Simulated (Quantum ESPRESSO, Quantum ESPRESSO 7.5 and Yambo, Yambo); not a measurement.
## AlN (F-43m): one start, several treatments of the self-energy

Aim: compare treatments of exchange, screening and correlation for the gap of AlN (F-43m).

Calculated with Quantum ESPRESSO 7.5 and Yambo 5.3.0; PBE and many-body steps on it, plane waves.

### 1. The structure

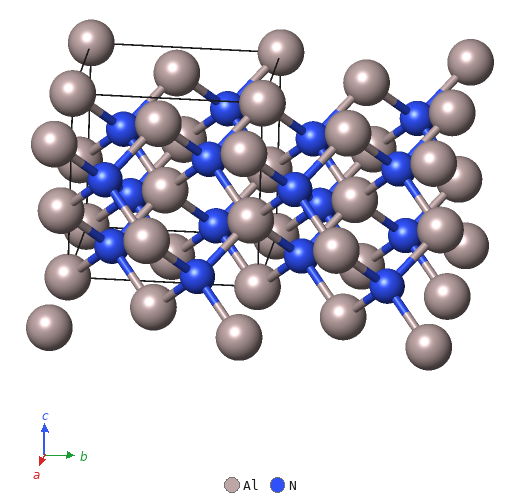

Start, viewed slightly off an axis; aluminium light grey, nitrogen blue. 2×2×1 cells are drawn. This picture shows the conventional cell, with its axes. Bonds to atoms that aren't drawn are left out. Some periodic images of atoms are drawn too.

The cell and positions are those that the Materials Project relaxed with its own functionals (PBE, PBE+U or r2SCAN), kept fixed. This is not the form that AlN usually takes at ambient conditions.

### 2. Empty states on the mesh, 8×8×8 mesh, 249 bands

This step: Quantum ESPRESSO 7.5; DFT, PBE, plane waves, norm-conserving pseudopotentials.

The sums over transitions need many empty states on a uniform mesh; this step solves for them.

pw.in

```
&control
  calculation = 'nscf'
  prefix = 'x'
  outdir = 'o'
  pseudo_dir = 'pseudo'
/
&system
  ibrav = 0
  nat = 2
  ntyp = 2
  ecutwfc = 72.0
  nbnd = 249
  force_symmorphic = .true.
/
&electrons
  conv_thr = 1e-9
  electron_maxstep = 80
  diago_full_acc = .true.
  diago_thr_init = 5e-6
/
ATOMIC_SPECIES
  Al 26.982 Al.upf
  N 14.007 N.upf
CELL_PARAMETERS angstrom
  -0.0000000000 2.1839935596 2.1839935596
  2.1839935596 -0.0000000000 2.1839935596
  2.1839935596 2.1839935596 -0.0000000000
ATOMIC_POSITIONS crystal
  Al 0.0000000000 0.0000000000 0.0000000000
  N 0.7500000000 0.7500000000 0.7500000000
K_POINTS automatic
  8 8 8 0 0 0
```

Launch:

```sh
> OMP_NUM_THREADS=1 mpirun -n 8 pw.x -nk 4 -in pw.in > pw.out
```

What it wrote:

```text
Program PWSCF v.7.5 starts

     This program is part of the open-source Quantum ESPRESSO suite
     for quantum simulation of materials; please cite
         "P. Giannozzi et al., J. Phys.:Condens. Matter 21 395502 (2009);
         "P. Giannozzi et al., J. Phys.:Condens. Matter 29 465901 (2017);
         "P. Giannozzi et al., J. Chem. Phys. 152 154105 (2020);
     in publications or presentations arising from this work. More details at

     Atomic positions and unit cell read from directory:
     o/x.save/

     Message from routine setup:
[...]
285.9482

          k = 0.1768 0.1768-0.1768 (  1447 PWs)   bands (ev):

[...]
129.2001 130.1590 130.4135 130.4135 132.3428 132.3428 135.9443 135.9443
     [... 20 further rows ...]
   284.1821 287.2011 287.9854 287.9854 288.6762 288.6762 288.9102 289.3768
   289.3768

          k = 0.2652 0.2652-0.2652 (  1441 PWs)   bands (ev):

     [... further k-points ...]

     highest occupied, lowest unoccupied level (ev):     6.9565   10.2814

     XML data file, pseudopotentials, collected wavefunctions

=------------------------------------------------------------------------------=
   JOB DONE.
=------------------------------------------------------------------------------=
```

Run time: 25 s. Hardware: 8 MPI ranks of Arm Neoverse V1, shared host; peak memory 0.53 GiB; 3.3 min of CPU time.

Numbers from this step:

```yaml
gap: 3.325 eV
k_of_the_valence_top: 0, 0, 0
k_of_the_conduction_bottom: 0, -0.5, -0.5
least_direct_gap: 4.192 eV
k_points_computed: 29
lowest_point_of_the_top_converged_band_above_the_valence_top: 272.3941 eV
```

On this mesh the gap is 3.325 eV.

The density comes from a self-consistent run that is not shown.

### 3. Conversion and set-up

This step: Yambo 5.3.0; conversion and set-up on PBE, plane waves, norm-conserving pseudopotentials.

The states are converted to the many-body program's format and the q mesh is built.

Launch:

```sh
> (cd o/x.save; p2y > p2y.log; mv SAVE ../..); yambo > setup.log
```

What it wrote:

```text
 Yambo, version 5.3.0

 [02] CORE Variables Setup
 =========================

  [02.01] Unit cells
  ==================

  Cell kind             :  FCC
  Atoms in the cell     :  Al  N
  number of Al atoms    :  1
  number of N  atoms    :  1

  List of atomic masses
  Mass of Al    :  26.98200
  Mass of N     :  14.00700

  List of atomic coordinates    : [cc]
  Al1       :  0.000000  0.000000  0.000000  order 1
  N1       :  6.190725  6.190725  6.190725  order 2

  Alat factors          :  4.127150  4.127150  4.127150 [a.u.]
  Direct lattice volume :  140.5985 [a.u.]
[...]
Q [ 1]         [rlu]:  0.000000  0.000000  0.000000
 Q [ 2]         [rlu]: -0.26489E-17 -0.26489E-17  0.12500
 Q [ 3]         [rlu]: -0.52978E-17 -0.52978E-17  0.25000
[...]
Q [ 8]         [rlu]: -0.23529E-16  0.12500      0.37500
 Q [ 9]         [rlu]: -0.52269E-17  0.12500      0.50000
 Q [10]         [rlu]:  0.10596E-16  0.12500     -0.37500
     [... 17 further rows ...]
 Q [28]         [rlu]:  0.125000 -0.500000 -0.375000
 Q [29]         [rlu]:  0.250000 -0.500000 -0.250000

  [03.01] X indexes
  =================

   [03.01.01] Sigma indexes
   ========================

 [06] Game Over & Game summary
```

### 4. G0W0, Godby-Needs plasmon pole

G0W0 replaces the xc potential by the self-energy, built once from these orbitals. Only a window of levels is corrected, while the sums run over the empty bands that the input names.

This step: G0W0 on PBE, plane waves, norm-conserving pseudopotentials.

gw2.in

```
HF_and_locXC
gw0
dyson
ppa
em1d
rim_cut
RandQpts= 1000000
RandGvec= 1 RL
EXXRLvcs= 72 Ry
VXCRLvcs= 288 Ry
Chimod= "HARTREE"
% BndsRnXp
 1 | 104 |
%
NGsBlkXp= 17 Ry
% LongDrXp
 1 | 1 | 1 |
%
% GbndRnge
 1 | 104 |
%
DysSolver= "n"
ExtendOut
PPAPntXp= 27.21138 eV
% QPkrange
 1 | 1 | 3 | 6 |
 21 | 21 | 3 | 6 |
%
```

Launch:

```sh
> OMP_NUM_THREADS=1 mpirun -n 8 yambo -F gw2.in -J gw2 -C gw2 > gw2.log
```

What it wrote:

```text
 Yambo, version 5.3.0

 [02] CORE Variables Setup
 =========================

  [... cell, symmetries and grids as in the set-up ...]

  [02.05] Energies & Occupations
  ==============================

  [X] === General ===
  [X] Electronic Temperature                        :  0.000000  0.000000 [eV K]
  [X] Bosonic    Temperature                        :  0.000000  0.000000 [eV K]
  [X] Finite Temperature mode                       : no
  [X] El. density                                   :  0.38398E+24 [cm-3]
  [X] Fermi Level                                   :  6.956541 [eV]

  [X] === Gaps and Widths ===
  [X] Conduction Band Min                           :  3.324859 [eV]
  [X] Valence Band Max                              :  0.000000 [eV]
  [X] Filled Bands                                  :   4
  [X] Empty Bands                                   :    5  249
  [X] Direct Gap                                    :  4.192097 [eV]
  [X] Direct Gap localized at k                     :  1
  [X] Indirect Gap                                  :  3.324859 [eV]
  [X] Indirect Gap between kpts                     :   1  21
  [X] Last valence band width                       :  2.697200 [eV]
  [X] 1st conduction band width                     :  4.629348 [eV]

 [03] Transferred momenta grid and indexing
 ==========================================

 IBZ Q-points                                      :  29
 BZ  Q-points                                      :   512

 K/Q-points units:
 rlu = crystal or reduced units; cc = cartesian coordinates; iku = interal k-units

 Q [ 1]         [rlu]:  0.000000  0.000000  0.000000
 Q [ 2]         [rlu]: -0.26489E-17 -0.26489E-17  0.12500
 Q [ 3]         [rlu]: -0.52978E-17 -0.52978E-17  0.25000
 Q [ 4]         [rlu]: -0.12300E-16 -0.12300E-16  0.37500
 Q [ 5]         [rlu]:  0.10596E-16  0.10596E-16 -0.50000
 Q [ 6]         [rlu]:  0.99725E-17  0.12500      0.12500
 Q [ 7]         [rlu]: -0.26489E-17  0.12500      0.25000
 Q [ 8]         [rlu]: -0.23529E-16  0.12500      0.37500
 Q [ 9]         [rlu]: -0.52269E-17  0.12500      0.50000
 Q [10]         [rlu]:  0.10596E-16  0.12500     -0.37500
     [... 17 further rows ...]
 Q [28]         [rlu]:  0.125000 -0.500000 -0.375000
 Q [29]         [rlu]:  0.250000 -0.500000 -0.250000

 [04] Coloumb potential Random Integration (RIM)
 ===============================================

  [04.01] RIM initialization
  ==========================

  * Diagonal components only detected *

  8 x (sBL volume)        :  0.027566 [a.u.]
  sBZ random points       :  1000000
  Points outside the sBZ  :   7999624
  RL volume               :  1.764245 [a.u.]
  Integrated volume       :  1.764328 [a.u.]

  [04.02] RIM integrals
  =====================

  Gamma point sphere radius             :  0.054795 [a.u.]
  Points outside the sphere             :   799635
  [Int_sBZ(q=0) 1/q^2]*(Vol_sBZ)^(-1/3) =:  7.763403
                                 should be <:  7.795600

  Summary of Coulomb integrals for non-metallic bands |Q|[au] RIM/Bare

  Q [1] 0.100000E-4 0.995870 * Q [2] 0.164805 1.064252
  Q [6] 0.190300 1.063621 * Q [12] 0.269125 1.026387
  Q [7] 0.315577 1.018937 * Q [3] 0.329610 1.016307
  Q [13] 0.380601 1.013309 * Q [11] 0.414750 1.010912
  Q [22] 0.425525 1.010147 * Q [8] 0.466139 1.008295
  Q [14] 0.494415 1.007596 * Q [4] 0.494415 1.007214
[...]
Q [27] 0.686138 1.004075 * Q [24] 0.712039 1.003773
  Q [26] 0.730862 1.003399 * Q [21] 0.761202 1.003144
  Q [28] 0.784629 1.002917 * Q [20] 0.807376 1.002976
  Q [29] 0.851049 1.002443

 [WARNING] [Xp] User bands 1-104 break level degeneracy

 [05] Dipoles
 ============

  [05.01] Setup: observables and procedures
  =========================================

 [06] Dynamic Dielectric Matrix (PPA)
 ====================================

 [SLK-Inversion]  Pools        :  2
 [SLK-Inversion]  BLACS grid   :  2  2

 [WR./gw2//ndb.pp]---------------------------------------------------------------
  Brillouin Zone Q/K grids (IBZ/BZ)                :    29   512    29   512
  RL vectors                                       :  1989 [WF]
  Coulomb cutoff potential                         : none
  Electronic Temperature                           :  0.000000 [K]
  Bosonic    Temperature                           :  0.000000 [K]
  PPA    diel. fun.  energies                      : Perdew, Burke & Ernzerhof(X)+Perdew, Burke & Ernzerhof(C)
  wavefunctions                                    : Perdew, Burke & Ernzerhof(X)+Perdew, Burke & Ernzerhof(C)
  Global Gauge                                     : length
  X matrix size                                    :  181
  X band range                                     :    1  104
  X e/h energy range                               : -1.000000 -1.000000 [eV]
  X Time ordering                                  : R
  X Hxc Kernel                                     : HARTREE
  X Drude frequency                                :  0.000000  0.000000
  X poles                                          :  100.0000 [o/o]
  RL vectors in the sum                            :  1989
  [r,Vnl] included                                 : yes
  Field direction                                  :  0.577350E-5  0.577350E-5  0.577350E-5
  BZ energy Double Grid                            : no
  BZ energy DbGd points                            : 0
  BZ Q point size factor                           : -1.000000
  X Optical Averaged directions                    : none

 [07] Local Exchange-Correlation + Non-Local Fock
 ================================================

 [VXC] Plane waves :  11575
 [EXS] Plane waves :  1471

 QP @ state[ 1 ] K range:  1  1
 QP @ state[ 1 ] b range:   3   6
 QP @ state[ 2 ] K range:  21  21
 QP @ state[ 2 ] b range:   3   6

 [xc] Functional : Perdew, Burke & Ernzerhof(X)+Perdew, Burke & Ernzerhof(C)
 [xc] LIBXC used to calculate xc functional
  PP Number of Atomic Species                      :  2
  NLCC RL compoments                               :  11575
  PP Number of Atomic Species                      :  2
  NLCC RL compoments                               :  11575

 [xc] E_xc :  -3.456156 [Ha]
      E_xc :  -6.912312 [Ry]

  Local XC kind (lXC) : Perdew, Burke & Ernzerhof(X)+Perdew, Burke & Ernzerhof(C)
  Non-Local XC kind (nlXC) : Hartree-Fock

  Corrections @ K [1] :  [eV]
 <3|nlXC|3> = -20.92742 -0.51721E-17 <3|lXC|3> = -16.95876 -0.18882E-15
 <4|nlXC|4> = -20.92742 -0.13274E-16 <4|lXC|4> = -16.95876  0.94408E-16
 <5|nlXC|5> = -8.154641 -0.18947E-17 <5|lXC|5> = -12.53244 -0.18882E-15
 <6|nlXC|6> = -4.110659  0.39808E-18 <6|lXC|6> = -9.892516  0.70806E-16

  Corrections @ K [21] :  [eV]
 <3|nlXC|3> = -20.09014 -0.16364E-16 <3|lXC|3> = -15.43142 -0.59002E-16
 <4|nlXC|4> = -20.09014  0.56423E-17 <4|lXC|4> = -15.43142  0.12958E-21
 <5|nlXC|5> = -5.083334  0.14180E-18 <5|lXC|5> = -9.207278  0.23602E-16
 <6|nlXC|6> = -4.415724  0.61861E-18 <6|lXC|6> = -9.461530 -0.18882E-15

 [08] Dyson equation: Newton solver
 ==================================

  [08.01] G0W0 (W PPA)
  ====================

  [  GW  ] Bands range     :    1  104
  [GW/PPA] G damping       :  0.100000 [eV]

  QP @ state[ 1 ] K range:  1  1
  QP @ state[ 1 ] b range:   3   6
  QP @ state[ 2 ] K range:  21  21
  QP @ state[ 2 ] b range:   3   6

   Sc/G bands                                       :    1  104
   Sc/G damping                                     :  0.100000 ev
   Sc bands terminator                              : no
   Sx RL components                                 :  1471

   QP @ state[ 1 ] K range                          :  1  1
   QP @ state[ 1 ] b range                          :   3   6
   QP @ state[ 2 ] K range                          :  21  21
   QP @ state[ 2 ] b range                          :   3   6
   GF energies kind                                 : Perdew, Burke & Ernzerhof(X)+Perdew, Burke & Ernzerhof(C)
   GF WF`s kind                                     : Perdew, Burke & Ernzerhof(X)+Perdew, Burke & Ernzerhof(C)
   Xs energies kind                                 : Perdew, Burke & Ernzerhof(X)+Perdew, Burke & Ernzerhof(C)
   Xs WF`s kind                                     : Perdew, Burke & Ernzerhof(X)+Perdew, Burke & Ernzerhof(C)

 [11] Game Over & Game summary
```

This step gave:

* G0W0 gap on the points computed: 4.538 eV
* starting gap on the mesh: 3.325 eV
* k of the valence top: 0, 0, 0
* k of the conduction bottom: 0, -0.5, -0.5
* least direct G0W0 gap on the computed points: 5.592 eV
* Z at the valence top: 0.7897
* Z at the conduction bottom: 0.8389

The gap on the mesh goes from 3.32 eV to 4.54 eV, a correction of +1.21 eV.

(Part 1 of 2 ends here.)

[Paths, hosts, dates, memory and timing lines, banners, echoed tables and standing remarks are left out of the program output.]

[Logs are printed without paths, hosts, clocks, repeated set-up lines and the standing remarks that a program may print on its own settings, such as how far it seeks lower states.]

[Runs of the session that timed out or met a known fault of the program may be left out.]

[Hosts, paths, dates, database ids (printed as entryN), source tags and the programs' standing remarks are cut or masked in the printed files.]
